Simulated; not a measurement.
# CSO (singlet): trial inputs and their diagnosis at distance O2–S3 = 1.726 Å

1 input is run for CSO (singlet) as typed; the log has to tell whether the result can be used and what must change.

Program: an electronic-structure code, Gaussian basis. Level of theory: the settings change from run to run. These are calculated values, not measurements.

### 1 The geometry

The geometry derives from a PBE0/def2-TZVP stationary point (not a proven minimum). One bond is set to the value named and the two fragments are kept rigid.

3 atoms, charge 0, spin multiplicity 1.

Atoms are counted from 1 here; the program's logs count them from 0.

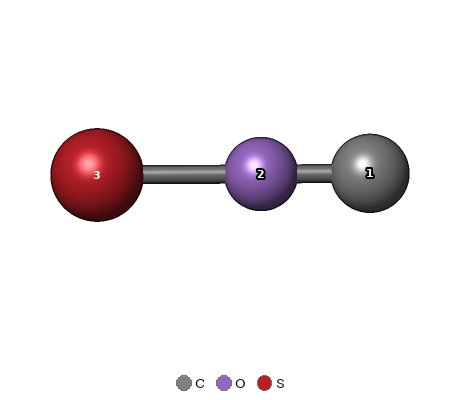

The structure; carbon grey, oxygen purple, sulfur red; atoms are numbered from 1 in the order of the file.

### 2 Input 1

Input file in.yaml:

```yaml
crystal:
  periodic: [false, false, false]
  atoms:
    - {symbol: C, position_ang: [0.000000, 0.000000, -1.340300]}
    - {symbol: O, position_ang: [0.000000, 0.000000, -0.192600]}
    - {symbol: S, position_ang: [0.000000, 0.000000, 1.532900]}
basis:
  gaussian: {orbitals: STO-3G}
correlation: {method: fic_mrcisd_q, electrons: outside_noble_gas, active_space: {window: {electrons: 2, orbitals: 2}, states: [{multiplicity: 1, irrep: 12, weights: [1]}]}}
```

Run with:

```bash
> dft run in.yaml --threads 1 --pin off --events-out ev --progress --plain --max-ram 2393MiB
```

The log of the run:

```text
Functional definition: HF
  name "HF"
  cite "Fock, Z. Phys. 61, 126 (1930) doi:10.1007/BF01340294"
  parent pbe
  exchange = exact_x
  correlation = 0
317 factors; integrals over basis functions are off by at most 3.9e-8 eV
mean field evaluation 1: about -13719.3723 eV, gradient 2.2e1 eV
mean field evaluation 2: about -13719.4306 eV, gradient 2.2e1 eV
mean field evaluation 4: about -13721.8577 eV, gradient 3.0e0 eV
mean field evaluation 8: about -13721.9170 eV, gradient 6.0e-2 eV
mean field -13721.91698970 eV, -504.2711483222 hartree, gradient 5.9e-7 eV, S^2 0.000000; 0 other end points of the search recorded, 0 dependent functions left out
reference -13721.91698970 eV, -504.2711483222 hartree; 15, 15 occupied and 4, 4 virtual orbitals, 317 factors
Error: the irrep 12 is not accepted for these orbitals, which take A1, B1, B2, A2, or 1 to 4
```

Run time: 0.12 s. Hardware: 1 thread of Arm Neoverse V1, shared host.

**Diagnosis.** The run stopped with an error. The symmetry label isn't in the molecule's group. Fix: name an irrep that the log lists.

### 3 How the runs ended

```
input                 level                ended                                             cause    time
    1  MRCISD+Q(2,2)/STO-3G  stopped by an error  the symmetry label isn't in the molecule's group  0.12 s
```

1 stopped by an error.
